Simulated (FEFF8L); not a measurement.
# InS: extended fine structure at the S K edge

InS in the orthorhombic space group Pnnm; a = 4.443 Å, b = 10.642 Å and c = 3.940 Å. The EXAFS of the S atoms was computed with FEFF from the structure: scattering paths within 5.3 Å, amplitude factor 1. Left: the oscillations, weighted by k². Right: the size of their Fourier transform over k from 3 to 11.5 1/Å. Ticks at the foot mark the neighbours' distances.

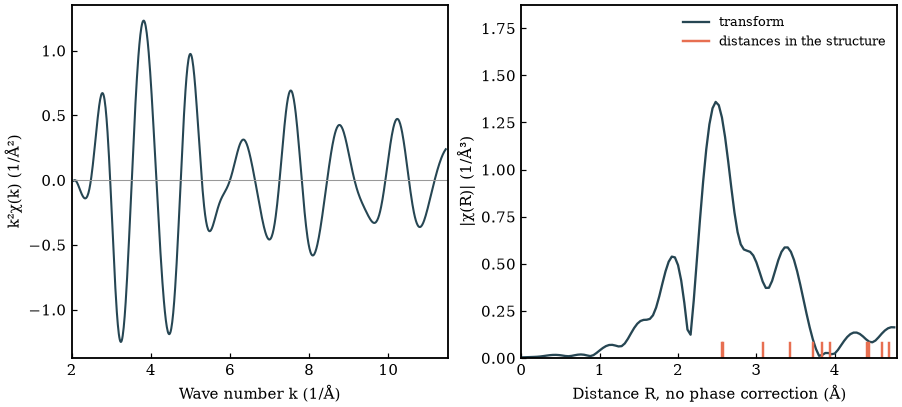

The nearest neighbours are three In at 2.56 to 2.58 Å, one S at 3.09 Å, two In at 3.43 Å and four S at 3.72 Å. The transform's peaks needn't stand at these distances: no phase correction is made, shells interfere, scattering over several neighbours adds peaks of its own, and a heavy neighbour alone can give two peaks. The highest peak lies at 2.49 Å. Thermal motion is put in for 150 K by a Debye model, whose Debye temperature of 260 K is assumed. As all pairs share one Debye temperature, stiff bonds come out too soft and soft ones too stiff.

The run (FEFF8L, EXAFS paths, InS, core hole full) took 7.9 s on 1 thread of Arm Neoverse N1, shared host.
